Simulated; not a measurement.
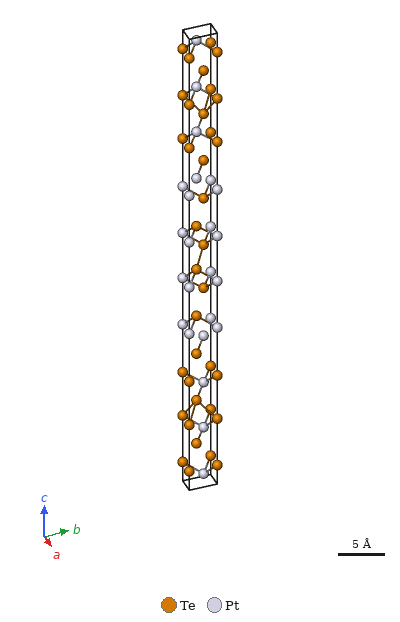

Fig. 1: The structure as given in the input (ball-and-stick view of the cell 3 times as large as that of the calculation, set on its symmetry axes, seen slightly off an axis).

## Run report: Pt₂Te₃, geometry relaxation (part 1 of 2)

The run: geometry relaxation of Pt₂Te₃ (10 atoms in the cell). Method and program: DFT LDA, scalar-relativistic, plane waves, PAW, PAW set soft_1, no spin polarisation.

The structure derives from an entry of the Crystallography Open Database.

## Log
```
Warning: [file] the record states the generating functional pbe (its physics header spells it `PBE`), which answers neither for hamiltonian.xc's functional nor for the lda family's — results may be inconsistent (PPs are generated against a specific XC)
Warning: [file] the record states the generating functional pbe (its physics header spells it `PBE`), which answers neither for hamiltonian.xc's functional nor for the lda family's — results may be inconsistent (PPs are generated against a specific XC)
basis.fft_grid_basis auto: the FFT boxes are laid along the combinations [[1, 0, -1], [0, 1, -1], [0, 0, 1]] of the cell's own vectors, 4.003, 4.003 and 17.120 Å long. The dense box has 27×27×120 points. Along the cell's own vectors, as sized, it would have 120×120×120, 19.75 times as many. Of the 12 symmetry operations that the crystal satisfies within crystal.symmetry.tolerance (time reversal apart; of a slab, those that keep its plane) the dense box along the cell's own vectors carries 12, and the one as laid loses 8 of those. basis.fft_grid_basis: typed keeps the cell's own vectors: state it where this run's energies or levels are differenced outside the engine with another run's, or held beside a run that keeps those vectors.
Engine: dft, x86_64-unknown-linux-gnu
Pseudopotentials: kind: paw
Pseudopotential: Te, paw, valence charge 16, recommended cutoff 420 eV (normal), [file]
Pseudopotential: Pt, paw, valence charge 18, recommended cutoff 420 eV (normal), [file]
Functional definition: SPW92
  exchange = slater_x
  correlation = pw_c
Crystal: 10 atoms, lattice volume = 235.404 Å³
Basis set: ecut = 420 eV, 4641 PW (Γ), FFT grids on a1−a3, a2−a3, a3
Bands: 101, of which v1, the nominal top of the filled ones, is band 84 counted from 1 (83 counted from 0)
Symmetry: 12 space group operations
Space group: R-3m (ITA 166), of the structure as read, at distance tolerance 6.2e-5 Å
k-points: 32 of 216
Non-local potential: Te, projectors of the file, l = 0: 2, l = 1: 2, l = 2: 2, l = 3: 1
Non-local potential: Pt, projectors of the file, l = 0: 3, l = 1: 2, l = 2: 2, l = 3: 1
PAW form: soft (Blöchl's): semilocal exchange-correlation on the pseudo side does not see the compensation charge
PAW frozen core: Te, regenerated for the run's functional, and the local potential with it (the file was generated under x = pbe(κ = 0.804, μ = 0.2195149727645171), c = pbe(β = 0.06672455060314922))
PAW frozen core: Pt, regenerated for the run's functional, and the local potential with it (the file was generated under x = pbe(κ = 0.804, μ = 0.2195149727645171), c = pbe(β = 0.06672455060314922))
PAW one-centre angular grid: Te, 590 points (default); XC on 64 Gauss nodes
PAW one-centre angular grid: Pt, 590 points (default); XC on 64 Gauss nodes
Initial density: superposition of atomic densities (chi_scale 0.1, normalization cell, long waves kept (reshape's long-wave potential 0.79 eV rms))
Initial wavefunctions: pseudopotential atomic-orbital guess
Functional: x = slater, c = lda
SCF iter   1: F=—  HF=-89957.119783 eV  |F-HF|=—  |Δ(HF+E_count)|=         —  Δρ=8.86e-2  dr2=9.62e1  ethr=3.10e-3  ⟨swp⟩=7.4  Hψ=13391  notcnv=0  defer=66
preconditioner: auto → Kerker (q_TF=auto, 2.579 Å⁻¹)  [metal: Δε(μ)=0.018 eV  Ē_g=8.489 eV  σ=0.100 eV  W_gap=0.10  n_scr=72 (ndim 8)  ℏωp=21.1 eV  f_vac=0.004  D(μ)=10.08/eV (n_scr^D=86)]
SCF iter   2: F=—  HF=-89953.740794 eV  |F-HF|=—  |Δ(HF+E_count)|=    3.38e0  Δρ=4.70e-2  dr2=4.08e1  ethr=3.10e-3  ⟨swp⟩=2.4  Hψ=4834  notcnv=0  defer=286
SCF iter   3: F=—  HF=-89952.282447 eV  |F-HF|=—  |Δ(HF+E_count)|=    1.46e0  Δρ=1.05e-2  dr2=6.13e0  ethr=3.10e-3  ⟨swp⟩=2.6  Hψ=4171  notcnv=0  defer=286
SCF iter   4: F=—  HF=-89952.100132 eV  |F-HF|=—  |Δ(HF+E_count)|=   1.82e-1  Δρ=4.00e-3  dr2=6.74e-1  ethr=3.10e-3  ⟨swp⟩=1.3  Hψ=3769  notcnv=0  defer=281
SCF iter   5: F=—  HF=-89952.070398 eV  |F-HF|=—  |Δ(HF+E_count)|=   2.97e-2  Δρ=1.42e-3  dr2=1.03e-1  ethr=4.01e-4  ⟨swp⟩=1.0  Hψ=2903  notcnv=0  defer=301
SCF iter   6: F=—  HF=-89952.065013 eV  |F-HF|=—  |Δ(HF+E_count)|=   5.39e-3  Δρ=5.10e-4  dr2=4.50e-3  ethr=6.15e-5  ⟨swp⟩=1.2  Hψ=2909  notcnv=0  defer=301
SCF iter   7: F=—  HF=-89952.064602 eV  |F-HF|=—  |Δ(HF+E_count)|=   4.11e-4  Δρ=2.09e-4  dr2=2.06e-4  ethr=2.68e-6  ⟨swp⟩=1.6  Hψ=3980  notcnv=0  defer=308
SCF iter   8: F=—  HF=-89952.064544 eV  |F-HF|=—  |Δ(HF+E_count)|=   5.76e-5  Δρ=6.20e-5  dr2=1.91e-5  ethr=1.23e-7  ⟨swp⟩=2.0  Hψ=5057  notcnv=0  defer=308
SCF iter   9: F=—  HF=-89952.064614 eV  |F-HF|=—  |Δ(HF+E_count)|=   6.96e-5  Δρ=2.08e-5  dr2=2.80e-6  ethr=1.14e-8  ⟨swp⟩=2.2  Hψ=5149  notcnv=0  defer=315
SCF iter  10: F=—  HF=-89952.064613 eV  |F-HF|=—  |Δ(HF+E_count)|=   3.31e-7  Δρ=6.83e-6  dr2=2.29e-7  ethr=1.67e-9  ⟨swp⟩=2.2  Hψ=3643  notcnv=0  defer=315
SCF iter  11: F=-89952.064613 eV  HF=-89952.064613 eV  |F-HF|=1.98e-8  |Δ(HF+E_count)|=   2.72e-8  Δρ=2.62e-6  dr2=3.40e-8  ethr=5.95e-11  ⟨swp⟩=13.4  Hψ=16745  notcnv=0
SCF 1 converged in 11 iterations: F = -89952.064613 eV  dr2 = 3.40e-8
  greatest PAW one-centre occupation: 1.000 electrons in one spin orbital (limit 2), on the Pt atom at site 9 (counted from 0), in its partial waves of l = 0
relax step   1: F+E_penalty+E_count = -89952.06461326 eV  Δ(F+E_penalty+E_count) = +0.000e0 eV  max|allowed force component| = 1.689e0 eV/Å  Δτ_max = 0.0000 Å  P = -3.328 GPa  Ω = 235.404 Å³  (11 SCF iters, dr2 threshold 1.00e-7 eV, accepted)
Crystal: 10 atoms, lattice volume = 227.477 Å³
Basis set: ecut = 420 eV, 4489 PW (Γ), FFT grids on a1−a3, a2−a3, a3
Initial density: handed on by an earlier stage of this run
Initial wavefunctions: those handed on with the density
iter 1 solved again at ethr=1.06e-4 eV; its pass at ethr=3.10e-3 eV (dr2=1.78e-1 eV) is discarded
SCF iter   1: F=—  HF=-89952.705850 eV  |F-HF|=—  |Δ(HF+E_count)|=         —  Δρ=1.01e-2  dr2=1.79e-1  ethr=1.06e-4  ⟨swp⟩=2.2  Hψ=16840  notcnv=0
preconditioner: auto → Resta (q_TF=auto, 2.594 Å⁻¹)  ε∞=6.5  [insulator: Δε(μ)=0.145 eV  Ē_g=9.111 eV  σ=0.100 eV  W_gap=0.51  n_scr=72 (ndim 8)  ℏωp=21.5 eV  f_vac=0.009  D(μ)=1.73/eV (n_scr^D=6)  ε∞_Penn≈6.5]
SCF iter   2: F=—  HF=-89952.683664 eV  |F-HF|=—  |Δ(HF+E_count)|=   2.22e-2  Δρ=5.37e-3  dr2=4.12e-2  ethr=1.06e-4  ⟨swp⟩=1.0  Hψ=3232  notcnv=0
SCF iter   3: F=—  HF=-89952.676815 eV  |F-HF|=—  |Δ(HF+E_count)|=   6.85e-3  Δρ=6.21e-4  dr2=7.73e-4  ethr=2.45e-5  ⟨swp⟩=2.0  Hψ=3819  notcnv=0
SCF iter   4: F=—  HF=-89952.676895 eV  |F-HF|=—  |Δ(HF+E_count)|=   8.05e-5  Δρ=1.21e-4  dr2=4.28e-5  ethr=4.60e-7  ⟨swp⟩=2.0  Hψ=4441  notcnv=0
SCF iter   5: F=—  HF=-89952.676893 eV  |F-HF|=—  |Δ(HF+E_count)|=   2.24e-6  Δρ=3.88e-5  dr2=5.44e-6  ethr=2.54e-8  ⟨swp⟩=2.0  Hψ=4407  notcnv=0
SCF iter   6: F=-89952.676892 eV  HF=-89952.676892 eV  |F-HF|=1.01e-7  |Δ(HF+E_count)|=   3.97e-7  Δρ=8.84e-6  dr2=2.89e-7  ethr=5.95e-10  ⟨swp⟩=8.5  Hψ=14445  notcnv=0
SCF 2 converged in 6 iterations: F = -89952.676892 eV  dr2 = 2.89e-7
relax step   2: F+E_penalty+E_count = -89952.67689236 eV  Δ(F+E_penalty+E_count) = -6.123e-1 eV  max|allowed force component| = 7.289e-1 eV/Å  Δτ_max = 0.1947 Å  P = +2.248 GPa  Ω = 227.477 Å³  energy of the carried Pulay correction = +2.780e-3 eV  (6 SCF iters, dr2 threshold 1.00e-6 eV, accepted)
Crystal: 10 atoms, lattice volume = 233.011 Å³
Basis set: ecut = 420 eV, 4605 PW (Γ), FFT grids on a1−a3, a2−a3, a3
iter 1 solved again at ethr=1.72e-4 eV; its pass at ethr=3.10e-3 eV (dr2=2.88e-1 eV) is discarded
SCF iter   1: F=—  HF=-89952.830444 eV  |F-HF|=—  |Δ(HF+E_count)|=         —  Δρ=1.75e-2  dr2=2.87e-1  ethr=1.72e-4  ⟨swp⟩=2.2  Hψ=16770  notcnv=0
preconditioner: auto → LDOS  [metal: Δε(μ)=0.053 eV  Ē_g=8.963 eV  σ=0.100 eV  W_gap=0.28  n_scr=72 (ndim 8)  ℏωp=21.2 eV  f_vac=0.012  D(μ)=1.64/eV (n_scr^D=6)  β→1.0]
SCF iter   2: F=—  HF=-89952.831366 eV  |F-HF|=—  |Δ(HF+E_count)|=   9.22e-4  Δρ=7.23e-3  dr2=3.14e-1  ethr=1.71e-4  ⟨swp⟩=2.4  Hψ=6462  notcnv=0
SCF iter   3: F=—  HF=-89952.764322 eV  |F-HF|=—  |Δ(HF+E_count)|=   6.70e-2  Δρ=2.40e-3  dr2=8.69e-2  ethr=1.71e-4  ⟨swp⟩=2.4  Hψ=6331  notcnv=0  defer=56
SCF iter   4: F=—  HF=-89952.755335 eV  |F-HF|=—  |Δ(HF+E_count)|=   8.99e-3  Δρ=8.86e-4  dr2=2.59e-3  ethr=5.18e-5  ⟨swp⟩=1.2  Hψ=3651  notcnv=0  defer=56
SCF iter   5: F=—  HF=-89952.754632 eV  |F-HF|=—  |Δ(HF+E_count)|=   7.04e-4  Δρ=1.47e-4  dr2=3.56e-5  ethr=1.54e-6  ⟨swp⟩=2.0  Hψ=5328  notcnv=0  defer=56
SCF iter   6: F=—  HF=-89952.754725 eV  |F-HF|=—  |Δ(HF+E_count)|=   9.33e-5  Δρ=4.09e-5  dr2=3.94e-6  ethr=2.12e-8  ⟨swp⟩=2.0  Hψ=5479  notcnv=0  defer=54
SCF iter   7: F=-89952.754724 eV  HF=-89952.754724 eV  |F-HF|=1.89e-7  |Δ(HF+E_count)|=   6.50e-7  Δρ=1.16e-5  dr2=2.89e-7  ethr=5.95e-10  ⟨swp⟩=11.3  Hψ=16511  notcnv=0
SCF 3 converged in 7 iterations: F = -89952.754724 eV  dr2 = 2.89e-7
relax step   3: F+E_penalty+E_count = -89952.75472402 eV  Δ(F+E_penalty+E_count) = -7.783e-2 eV  max|allowed force component| = 1.708e-1 eV/Å  Δτ_max = 0.1946 Å  P = -0.823 GPa  Ω = 233.011 Å³  energy of the carried Pulay correction = +8.291e-4 eV  (7 SCF iters, dr2 threshold 1.00e-6 eV, accepted)
Crystal: 10 atoms, lattice volume = 229.716 Å³
Basis set: ecut = 420 eV, 4527 PW (Γ), FFT grids on a1−a3, a2−a3, a3
iter 1 solved again at ethr=2.19e-5 eV; its pass at ethr=3.10e-3 eV (dr2=3.67e-2 eV) is discarded
SCF iter   1: F=—  HF=-89952.777377 eV  |F-HF|=—  |Δ(HF+E_count)|=         —  Δρ=5.35e-3  dr2=3.88e-2  ethr=2.19e-5  ⟨swp⟩=2.1  Hψ=15007  notcnv=0
preconditioner: auto → Kerker (q_TF=auto, 2.590 Å⁻¹)  [metal: Δε(μ)=0.071 eV  Ē_g=9.006 eV  σ=0.100 eV  W_gap=0.38  n_scr=72 (ndim 8)  ℏωp=21.4 eV  f_vac=0.008  D(μ)=1.68/eV (n_scr^D=6)]
SCF iter   2: F=—  HF=-89952.771257 eV  |F-HF|=—  |Δ(HF+E_count)|=   6.12e-3  Δρ=2.90e-3  dr2=1.19e-2  ethr=2.19e-5  ⟨swp⟩=1.3  Hψ=3246  notcnv=0
SCF iter   3: F=—  HF=-89952.769171 eV  |F-HF|=—  |Δ(HF+E_count)|=   2.09e-3  Δρ=3.87e-4  dr2=2.31e-3  ethr=7.06e-6  ⟨swp⟩=2.0  Hψ=3959  notcnv=0
SCF iter   4: F=—  HF=-89952.769084 eV  |F-HF|=—  |Δ(HF+E_count)|=   8.74e-5  Δρ=1.41e-4  dr2=9.84e-4  ethr=1.37e-6  ⟨swp⟩=1.0  Hψ=3232  notcnv=0
SCF iter   5: F=—  HF=-89952.769150 eV  |F-HF|=—  |Δ(HF+E_count)|=   6.61e-5  Δρ=7.47e-5  dr2=4.20e-5  ethr=5.86e-7  ⟨swp⟩=1.1  Hψ=3236  notcnv=0
SCF iter   6: F=—  HF=-89952.769149 eV  |F-HF|=—  |Δ(HF+E_count)|=   1.13e-6  Δρ=4.21e-5  dr2=1.69e-5  ethr=2.50e-8  ⟨swp⟩=2.0  Hψ=4040  notcnv=0
SCF iter   7: F=-89952.769147 eV  HF=-89952.769148 eV  |F-HF|=3.97e-7  |Δ(HF+E_count)|=   1.14e-6  Δρ=1.46e-5  dr2=8.86e-7  ethr=5.95e-10  ⟨swp⟩=6.7  Hψ=13418  notcnv=0
SCF 4 converged in 7 iterations: F = -89952.769147 eV  dr2 = 8.86e-7
relax step   4: F+E_penalty+E_count = -89952.76914737 eV  Δ(F+E_penalty+E_count) = -1.442e-2 eV  max|allowed force component| = 1.585e-1 eV/Å  Δτ_max = 0.0814 Å  P = +0.073 GPa  Ω = 229.716 Å³  energy of the carried Pulay correction = +1.985e-3 eV  (7 SCF iters, dr2 threshold 1.00e-6 eV, accepted)
Crystal: 10 atoms, lattice volume = 230.320 Å³
Basis set: ecut = 420 eV, 4513 PW (Γ), FFT grids on a1−a3, a2−a3, a3
iter 1 solved again at ethr=1.36e-6 eV; its pass at ethr=3.10e-3 eV (dr2=2.29e-3 eV) is discarded
SCF iter   1: F=—  HF=-89952.774627 eV  |F-HF|=—  |Δ(HF+E_count)|=         —  Δρ=8.17e-4  dr2=2.31e-3  ethr=1.36e-6  ⟨swp⟩=2.4  Hψ=16337  notcnv=0
preconditioner: auto → LDOS  [metal: Δε(μ)=0.083 eV  Ē_g=9.015 eV  σ=0.100 eV  W_gap=0.44  n_scr=72 (ndim 8)  ℏωp=21.3 eV  f_vac=0.010  D(μ)=1.61/eV (n_scr^D=6)  β→1.0]
SCF iter   2: F=—  HF=-89952.774640 eV  |F-HF|=—  |Δ(HF+E_count)|=   1.35e-5  Δρ=4.94e-4  dr2=2.90e-3  ethr=1.36e-6  ⟨swp⟩=2.0  Hψ=4239  notcnv=0
preconditioner: auto → Kerker (q_TF=auto, 2.589 Å⁻¹)  [metal: Δε(μ)=0.087 eV  Ē_g=9.011 eV  σ=0.100 eV  W_gap=0.46  n_scr=72 (ndim 8)  ℏωp=21.3 eV  f_vac=0.009  D(μ)=1.64/eV (n_scr^D=6)  β→0.5]
SCF iter   3: F=—  HF=-89952.774367 eV  |F-HF|=—  |Δ(HF+E_count)|=   2.73e-4  Δρ=1.74e-4  dr2=5.69e-5  ethr=1.36e-6  ⟨swp⟩=1.8  Hψ=3403  notcnv=0
SCF iter   4: F=—  HF=-89952.774475 eV  |F-HF|=—  |Δ(HF+E_count)|=   1.08e-4  Δρ=3.11e-5  dr2=1.03e-5  ethr=3.39e-8  ⟨swp⟩=1.9  Hψ=3973  notcnv=0
SCF iter   5: F=—  HF=-89952.774475 eV  |F-HF|=—  |Δ(HF+E_count)|=   4.41e-7  Δρ=1.82e-5  dr2=3.33e-6  ethr=6.11e-9  ⟨swp⟩=1.5  Hψ=3257  notcnv=0
SCF iter   6: F=-89952.774474 eV  HF=-89952.774475 eV  |F-HF|=3.01e-7  |Δ(HF+E_count)|=   2.73e-7  Δρ=9.83e-6  dr2=4.09e-7  ethr=5.95e-10  ⟨swp⟩=5.3  Hψ=12993  notcnv=0
SCF 5 converged in 6 iterations: F = -89952.774474 eV  dr2 = 4.09e-7
relax step   5: F+E_penalty+E_count = -89952.77447432 eV  Δ(F+E_penalty+E_count) = -5.327e-3 eV  max|allowed force component| = 4.929e-3 eV/Å  Δτ_max = 0.0132 Å  P = +0.004 GPa  Ω = 230.320 Å³  energy of the carried Pulay correction = +1.772e-3 eV  (6 SCF iters, dr2 threshold 1.00e-6 eV, accepted)
Initial wavefunctions: pseudopotential atomic-orbital guess (no wavefunctions were taken with the density)
iter 1 solved again at ethr=1.93e-7 eV; its pass at ethr=3.10e-3 eV (dr2=3.24e-4 eV) is discarded
SCF iter   1: F=—  HF=-89952.772488 eV  |F-HF|=—  |Δ(HF+E_count)|=         —  Δρ=4.20e-5  dr2=1.42e-6  ethr=1.93e-7  ⟨swp⟩=3.4  Hψ=21153  notcnv=0
preconditioner: auto → Kerker (q_TF=auto, 2.589 Å⁻¹)  [metal: Δε(μ)=0.085 eV  Ē_g=9.013 eV  σ=0.100 eV  W_gap=0.45  n_scr=72 (ndim 8)  ℏωp=21.3 eV  f_vac=0.009  D(μ)=1.63/eV (n_scr^D=6)]
SCF iter   2: F=—  HF=-89952.772592 eV  |F-HF|=—  |Δ(HF+E_count)|=   1.04e-4  Δρ=2.12e-5  dr2=3.87e-7  ethr=8.46e-10  ⟨swp⟩=2.0  Hψ=5719  notcnv=0
SCF iter   3: F=—  HF=-89952.772592 eV  |F-HF|=—  |Δ(HF+E_count)|=   2.32e-8  Δρ=4.74e-6  dr2=9.07e-8  ethr=2.30e-10  ⟨swp⟩=2.5  Hψ=5622  notcnv=0
SCF iter   4: F=—  HF=-89952.772592 eV  |F-HF|=—  |Δ(HF+E_count)|=   8.12e-9  Δρ=1.62e-6  dr2=3.31e-8  ethr=5.40e-11  ⟨swp⟩=1.1  Hψ=3235  notcnv=0
SCF iter   5: F=-89952.772592 eV  HF=-89952.772592 eV  |F-HF|=7.10e-9  |Δ(HF+E_count)|=   4.51e-9  Δρ=8.27e-7  dr2=8.12e-9  ethr=5.95e-12  ⟨swp⟩=5.6  Hψ=13075  notcnv=0
SCF 6 converged in 5 iterations: F = -89952.772592 eV  dr2 = 8.12e-9
relax step   6: F+E_penalty+E_count = -89952.77259242 eV  Δ(F+E_penalty+E_count) = +1.882e-3 eV  max|allowed force component| = 4.942e-3 eV/Å  Δτ_max = 0.0000 Å  P = +0.007 GPa  Ω = 230.320 Å³  stress off target by 1.42e-1 GPa  SCF on the basis re-selected at this cell (its energy is not comparable with the rows above)  (5 SCF iters)
```

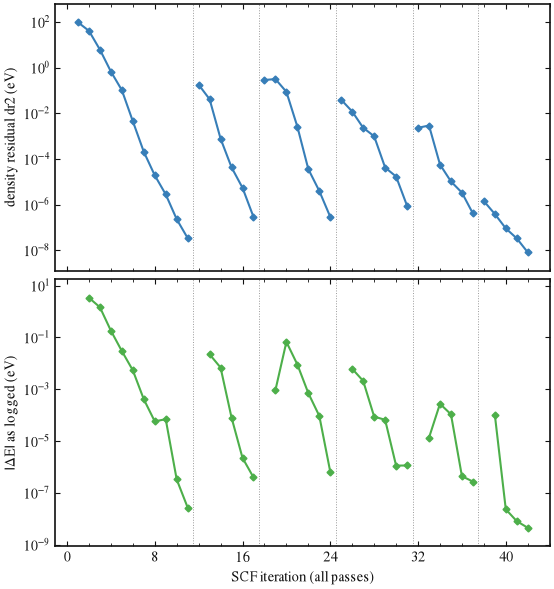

Fig. 2: Convergence of the self-consistent field: density residual dr2 and size of the energy change against the SCF iteration. The dotted lines part the SCF passes of the relaxation: geometry steps, rejected trials and re-solves on a re-selected basis. The 6 passes take 5 to 11 iterations each, 42 in all.

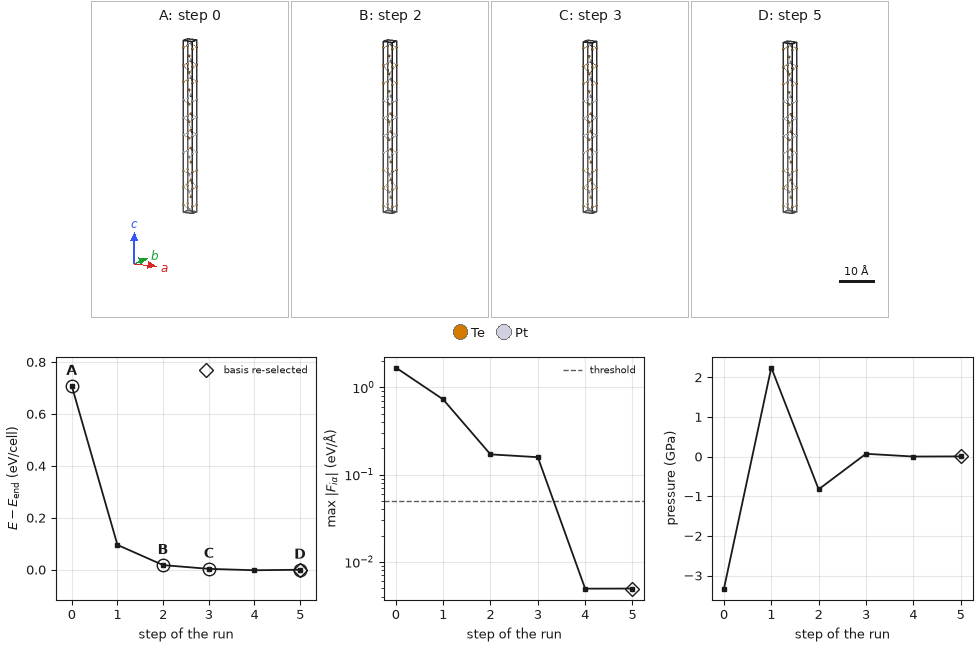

Fig. 3: Frames of the relaxation (ball-and-stick view of the cell 3 times as large as that of the calculation, set on its symmetry axes, seen slightly off an axis) above the curves, on which the letters mark them (the first geometry is step 0 here and step 1 in the log).

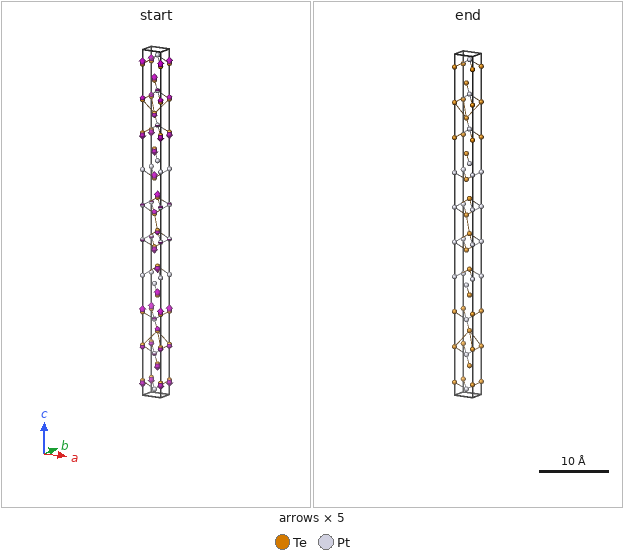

Fig. 4: Before (left) and after (right) the relaxation, at one scale (ball-and-stick view of the cell 3 times as large as that of the calculation, set on its symmetry axes, seen slightly off an axis). The pink arrows give the displacements (without the part carried along by the change of the cell), magnified 5 times. The largest moves relative to the cell, 0.21 Å, are those of Te3, Te4, Te5 and Te6. Largest moves by element: Te 0.21 Å, Pt 0.06 Å. Cell: a = b 4.003 → 3.986 Å (−0.4 %), c 50.890 → 50.227 Å (−1.3 %). Volume −2.2 %. Among the contacts that change: Te1–Te2 3.194 → 3.376 Å, Te3–Pt7 2.724 → 2.591 Å, Te1–Pt9 2.724 → 2.660 Å, Te5–Pt10 2.622 → 2.677 Å. Among the angles that change: Te4–Pt8–Te4 94.6° → 100.6°, Pt8–Te4–Pt8 94.6° → 100.6°, Te1–Te2–Te1 77.6° → 72.3°. The space group stays R-3m (No. 166). The energy falls by 0.710 eV per cell of the calculation in 4 geometry steps. The largest force component goes from 1.7 to 0.0049 eV/Å. Pressure: −3.33 GPa at the start and 0.01 GPa at the end. A last SCF at the same geometry on a re-selected plane-wave basis shifts the energy by +1.9 meV per cell of the calculation. (Atoms are counted from 1 in the order of the input.)

Timing: the LDA cell relaxation behind this (10 atoms in its input) took 1.8 min (wall time) on 4 threads of Intel Xeon Platinum 8259CL (Skylake/Cascade Lake), with a peak memory of 1.1 GiB. Command: `dft run input.yaml --threads 4 --pin off --max-ram 8192MiB --backend cpu --events-out ev --progress --plain --runs-dir out`. The host was shared, so the time is rough. The program was a development build.
